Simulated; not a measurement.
# C₂H₄SZn: one molecule under many settings

Aim: run C₂H₄SZn under a spread of inputs, and see what each costs and gives.

Program: an electronic-structure code, Gaussian basis. Level of theory: the settings change from run to run. These are calculated values, not measurements.

## Step 1: The relaxed structure

An earlier PBE0-D4 in a triple-zeta def2 set relaxation fixed the geometry.

SMILES `C[C](=S)[ZnH]`, 8 atoms, charge 0, spin multiplicity 1.

Atoms are counted from 1 here; the program's logs count them from 0.

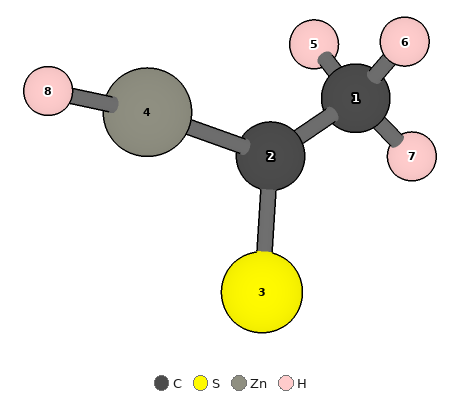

The geometry (carbon dark grey, sulfur yellow, zinc grey, hydrogen pink); atoms are numbered from 1 in the order of the file.

## Step 2: PBE0-DH/cc-pVDZ

This run has atoms shaken by 0.03 Å, high accuracy, the search for lower states set to off.

The input, in.yaml:

```yaml
crystal:
  periodic: [false, false, false]
  atoms:
    - {symbol: C, position_ang: [0.187973, 1.211873, -0.183494]}
    - {symbol: C, position_ang: [0.371154, -0.248295, -0.013750]}
    - {symbol: S, position_ang: [1.753065, -0.969889, 0.139170]}
    - {symbol: Zn, position_ang: [-0.805767, -1.728884, 0.369445]}
    - {symbol: H, position_ang: [-0.452906, 1.314325, -1.165467]}
    - {symbol: H, position_ang: [-0.407013, 1.715973, 0.518528]}
    - {symbol: H, position_ang: [1.184846, 1.796356, -0.337266]}
    - {symbol: H, position_ang: [-1.698743, -3.040416, 0.631917]}
basis:
  gaussian: {orbitals: cc-pVDZ}
hamiltonian: {xc: {name: PBE0-DH}}
accuracy: high
scf: {lower_state_search: off}
output: {forces: true}
```

Command:

```console
> dft run in.yaml --threads 4 --pin off --events-out ev --progress --plain --max-ram 10444MiB
```

Standard output (excerpt; [...] marks lines left out):

```text
Functional definition: PBE0-DH
  name "PBE0-DH"
  cite "Brémond & Adamo, J. Chem. Phys. 135, 024106 (2011) doi:10.1063/1.3604569"
  cite "Perdew, Burke & Ernzerhof, Phys. Rev. Lett. 77, 3865 (1996) doi:10.1103/PhysRevLett.77.3865"
[...]
2549 factors; integrals over basis functions are off by at most 4.4e-9 eV
[...]
mean field -61374.13427571 eV, -2255.4578337501 hartree, gradient 2.7e-8 eV, S^2 0.000000; 0 other end points of the search recorded, 0 dependent functions left out
12 core orbitals not correlated: weight in the atoms' cores, before any rotation towards them, 1.000 or more for the frozen orbitals, at most 0.000 for the correlated occupied ones
reference -61374.13427787 eV, -2255.4578338294 hartree; 19, 19 occupied and 78, 78 virtual orbitals, 2549 factors
second order -34.92845761 eV of doubles, -0.00000000 eV of singles
[...]
Total energy: -61378.50033507 eV, -2255.6182834721 hartree
Atom 0 at     0.187973     1.211873    -0.183494 Å, force     1.450191     0.437402    -4.030804 eV/Å
Atom 1 at     0.371154    -0.248295    -0.013750 Å, force    -3.259836     1.924429     0.590165 eV/Å
Atom 2 at     1.753065    -0.969889     0.139170 Å, force     3.432145    -1.644517     0.157492 eV/Å
Atom 3 at    -0.805767    -1.728884     0.369445 Å, force    -0.850694    -0.958252    -0.023723 eV/Å
Atom 4 at    -0.452906     1.314325    -1.165467 Å, force     1.211504    -0.006160     1.498002 eV/Å
Atom 5 at    -0.407013     1.715973     0.518528 Å, force    -1.025003     0.481388     1.633739 eV/Å
Atom 6 at     1.184846     1.796356    -0.337266 Å, force    -1.548363    -1.013914     0.269817 eV/Å
Atom 7 at    -1.698743    -3.040416     0.631917 Å, force     0.590056     0.779624    -0.094688 eV/Å
Dipole moment:    -0.216738     0.370211    -0.030778 e Å
Checks for a lower state left out: starts, cluster_reference, orbital_swaps, neighbouring_geometries, increment
```

Run time: 20 s. Hardware: 4 threads of Arm Neoverse V1, shared host; peak memory 0.61 GiB.

Largest force 4.306 eV/Å, dipole 2.07 D.

## Step 3: SVWN5/pcseg-2

Options: charge +1, multiplicity 2, atoms shaken by 0.03 Å, high accuracy.

The input, in.yaml:

```yaml
crystal:
  periodic: [false, false, false]
  atoms:
    - {symbol: C, position_ang: [0.184183, 1.232197, -0.298302]}
    - {symbol: C, position_ang: [0.337319, -0.268219, 0.038966]}
    - {symbol: S, position_ang: [1.766799, -0.999027, 0.194162]}
    - {symbol: Zn, position_ang: [-0.834600, -1.739738, 0.330162]}
    - {symbol: H, position_ang: [-0.412174, 1.306415, -1.168148]}
    - {symbol: H, position_ang: [-0.449725, 1.668979, 0.599659]}
    - {symbol: H, position_ang: [1.144833, 1.652404, -0.341755]}
    - {symbol: H, position_ang: [-1.677910, -3.031541, 0.664975]}
basis:
  gaussian: {orbitals: pcseg-2}
total_charge: 1
magnetization: {spin_polarized: true, initial_magnetization: 1}
hamiltonian: {xc: {name: SVWN5}}
accuracy: high
```

Launched as before.

Standard output:

```text
Functional definition: SVWN5
  name "SVWN5"
  cite "Dirac, Proc. Camb. Phil. Soc. 26, 376 (1930) doi:10.1017/S0305004100016108"
  cite "Slater, Phys. Rev. 81, 385 (1951) doi:10.1103/PhysRev.81.385"
  cite "Vosko, Wilk & Nusair, Can. J. Phys. 58, 1200 (1980) doi:10.1139/p80-159"
  exchange = slater_x
  correlation = vwn5_c
3676 factors; integrals over basis functions are off by at most 2.2e-8 eV
mean field evaluation 1: about -61183.5432 eV, gradient 1.2e2 eV
mean field evaluation 2: about -60544.6816 eV, gradient 3.0e2 eV
mean field evaluation 4: about -61208.2159 eV, gradient 7.5e1 eV
mean field evaluation 8: about -61252.1577 eV, gradient 2.0e0 eV
mean field evaluation 16: about -61252.1537 eV, gradient 9.9e-3 eV
mean field evaluation 32: about -61250.6081 eV, gradient 4.3e0 eV
mean field -61252.15365387 eV, -2250.9751285786 hartree, gradient 9.9e-8 eV, S^2 0.751669; 1 other end points of the search recorded, 0 dependent functions left out
reference -61252.15365786 eV, -2250.9751287255 hartree; 31, 30 occupied and 175, 176 virtual orbitals, 3676 factors
Total energy: -61252.15365786 eV, -2250.9751287255 hartree
```

Run time: 8.5 s. Hardware: 4 threads of Arm Neoverse V1, shared host; peak memory 1 GiB.

⟨S²⟩ 0.752.

## Step 4: PBEsol/cc-pVTZ

Options: D4 dispersion.

The input, in.yaml:

```yaml
crystal:
  periodic: [false, false, false]
  atoms:
    - {symbol: C, position_ang: [0.157845, 1.211035, -0.246330]}
    - {symbol: C, position_ang: [0.320093, -0.230528, 0.044792]}
    - {symbol: S, position_ang: [1.775464, -0.957645, 0.183259]}
    - {symbol: Zn, position_ang: [-0.856305, -1.743387, 0.358568]}
    - {symbol: H, position_ang: [-0.435715, 1.335989, -1.159195]}
    - {symbol: H, position_ang: [-0.428282, 1.682472, 0.550789]}
    - {symbol: H, position_ang: [1.114600, 1.729068, -0.355588]}
    - {symbol: H, position_ang: [-1.647700, -3.026994, 0.623694]}
basis:
  gaussian: {orbitals: cc-pVTZ}
hamiltonian: {xc: {name: PBEsol}, dispersion: d4}
output: {forces: true}
```

The command is unchanged.

Standard output (excerpt; [...] marks lines left out):

```text
Functional definition: PBEsol
  name "PBEsol"
  cite "Perdew et al., Phys. Rev. Lett. 100, 136406 (2008) doi:10.1103/PhysRevLett.100.136406"
  cite "Perdew, Burke & Ernzerhof, Phys. Rev. Lett. 77, 3865 (1996) doi:10.1103/PhysRevLett.77.3865"
  parent pbesol
[...]
1346 factors; their error is unknown
[...]
mean field -61316.82388690 eV, -2253.3517158075 hartree, gradient 3.5e-5 eV, S^2 0.000000; 0 other end points of the search recorded, 0 dependent functions left out
[...]
reference -61316.82393476 eV, -2253.3517175663 hartree; 31, 31 occupied and 187, 187 virtual orbitals, 1346 factors
Total energy: -61316.88352209 eV, -2253.3539073604 hartree
Atom 0 at     0.157845     1.211035    -0.246330 Å, force     0.039166    -0.340950     0.069202 eV/Å
Atom 1 at     0.320093    -0.230528     0.044792 Å, force    -0.545701     0.110475    -0.019082 eV/Å
Atom 2 at     1.775464    -0.957645     0.183259 Å, force     0.469221    -0.292399     0.056557 eV/Å
Atom 3 at    -0.856305    -1.743387     0.358568 Å, force     0.035173     0.114266    -0.023418 eV/Å
Atom 4 at    -0.435715     1.335989    -1.159195 Å, force    -0.196917     0.046222    -0.246220 eV/Å
Atom 5 at    -0.428282     1.682472     0.550789 Å, force    -0.194805     0.138818     0.210529 eV/Å
Atom 6 at     1.114600     1.729068    -0.355588 Å, force     0.299573     0.140358    -0.030053 eV/Å
Atom 7 at    -1.647700    -3.026994     0.623694 Å, force     0.094290     0.083209    -0.017515 eV/Å
Dipole moment:    -0.253232     0.376985    -0.074993 e Å
```

It took 2.6 s on 4 threads of Arm Neoverse V1, shared host.

Largest force 0.557 eV/Å, dipole 2.21 D.

## Step 5: LC-wPBE/STO-3G

Options: high accuracy.

Changes to in.yaml since step 4:

```diff
@@ -12,4 +12,5 @@
 basis:
-  gaussian: {orbitals: cc-pVTZ}
-hamiltonian: {xc: {name: PBEsol}, dispersion: d4}
+  gaussian: {orbitals: STO-3G}
+hamiltonian: {xc: {name: LC-wPBE}}
+accuracy: high
 output: {forces: true}
```

The command is unchanged.

Standard output (excerpt; [...] marks lines left out):

```text
Functional definition: LC-wPBE
  name "LC-wPBE"
  cite "Vydrov & Scuseria, J. Chem. Phys. 125, 234109 (2006) doi:10.1063/1.2409292"
  cite "Heyd & Scuseria, J. Chem. Phys. 120, 7274 (2004) doi:10.1063/1.1668634"
  cite "Ernzerhof & Perdew, J. Chem. Phys. 109, 3313 (1998) doi:10.1063/1.476928"
  cite "Perdew, Burke & Ernzerhof, Phys. Rev. Lett. 77, 3865 (1996) doi:10.1103/PhysRevLett.77.3865"
  parent pbe
[...]
731 factors; integrals over basis functions are off by at most 4.4e-9 eV
292 factors; integrals over basis functions are off by at most 5.9e-9 eV
[...]
mean field -60668.93256075 eV, -2229.5421487282 hartree, gradient 7.0e-8 eV, S^2 0.000000; 6 other end points of the search recorded, 0 dependent functions left out
[...]
reference -60668.93256075 eV, -2229.5421487282 hartree; 31, 31 occupied and 10, 10 virtual orbitals, 731 factors
Total energy: -60668.93256075 eV, -2229.5421487282 hartree
Atom 0 at     0.157845     1.211035    -0.246330 Å, force    -0.787740     1.227459    -0.213596 eV/Å
Atom 1 at     0.320093    -0.230528     0.044792 Å, force    -3.568868    -5.809122     1.193861 eV/Å
Atom 2 at     1.775464    -0.957645     0.183259 Å, force    -0.712088    -1.116150     0.240058 eV/Å
Atom 3 at    -0.856305    -1.743387     0.358568 Å, force     2.596483     2.253894    -0.578888 eV/Å
Atom 4 at    -0.435715     1.335989    -1.159195 Å, force     0.062661     0.132151    -0.194129 eV/Å
Atom 5 at    -0.428282     1.682472     0.550789 Å, force     0.064180     0.205214     0.123999 eV/Å
Atom 6 at     1.114600     1.729068    -0.355588 Å, force     0.074305     0.112666    -0.020172 eV/Å
Atom 7 at    -1.647700    -3.026994     0.623694 Å, force     2.271068     2.993888    -0.551134 eV/Å
Dipole moment:    -0.166479     0.118567    -0.037268 e Å
```

It took 51 s on 4 threads of Arm Neoverse V1, shared host.

Largest force 6.922 eV/Å, dipole 1.00 D.

## Step 6: revPBE/cc-pVTZ-DK

Changes to in.yaml since step 5:

```diff
@@ -12,5 +12,4 @@
 basis:
-  gaussian: {orbitals: STO-3G}
-hamiltonian: {xc: {name: LC-wPBE}}
-accuracy: high
+  gaussian: {orbitals: cc-pVTZ-DK}
+hamiltonian: {xc: {name: revPBE}}
 output: {forces: true}
```

Same command.

Standard output (excerpt; [...] marks lines left out):

```text
Functional definition: revPBE
  name "revPBE"
  cite "Zhang & Yang, Phys. Rev. Lett. 80, 890 (1998) doi:10.1103/PhysRevLett.80.890"
  cite "Perdew, Burke & Ernzerhof, Phys. Rev. Lett. 77, 3865 (1996) doi:10.1103/PhysRevLett.77.3865"
[...]
1360 factors; their error is unknown
[...]
mean field -61870.15320717 eV, -2273.6861932673 hartree, gradient 2.4e-5 eV, S^2 0.000000; 0 other end points of the search recorded, 0 dependent functions left out
[...]
reference -61870.15326731 eV, -2273.6861954777 hartree; 31, 31 occupied and 187, 187 virtual orbitals, 1360 factors
Total energy: -61870.15326731 eV, -2273.6861954777 hartree
Relativity: scalar
Atom 0 at     0.157845     1.211035    -0.246330 Å, force    -0.068625     0.136377    -0.027019 eV/Å
Atom 1 at     0.320093    -0.230528     0.044792 Å, force    -0.619187    -0.068877     0.017760 eV/Å
Atom 2 at     1.775464    -0.957645     0.183259 Å, force     0.922976    -0.431452     0.081947 eV/Å
Atom 3 at    -0.856305    -1.743387     0.358568 Å, force    -0.247094    -0.059211     0.013472 eV/Å
Atom 4 at    -0.435715     1.335989    -1.159195 Å, force    -0.150427     0.058951    -0.203255 eV/Å
Atom 5 at    -0.428282     1.682472     0.550789 Å, force    -0.148649     0.133738     0.165638 eV/Å
Atom 6 at     1.114600     1.729068    -0.355588 Å, force     0.202962     0.129570    -0.027353 eV/Å
Atom 7 at    -1.647700    -3.026994     0.623694 Å, force     0.108044     0.100904    -0.021191 eV/Å
Dipole moment:    -0.253670     0.368433    -0.073249 e Å
```

Run time: 2.8 s. Hardware: 4 threads of Arm Neoverse V1, shared host.

Largest force 1.022 eV/Å, dipole 2.18 D.

[end of part 1 of 2]
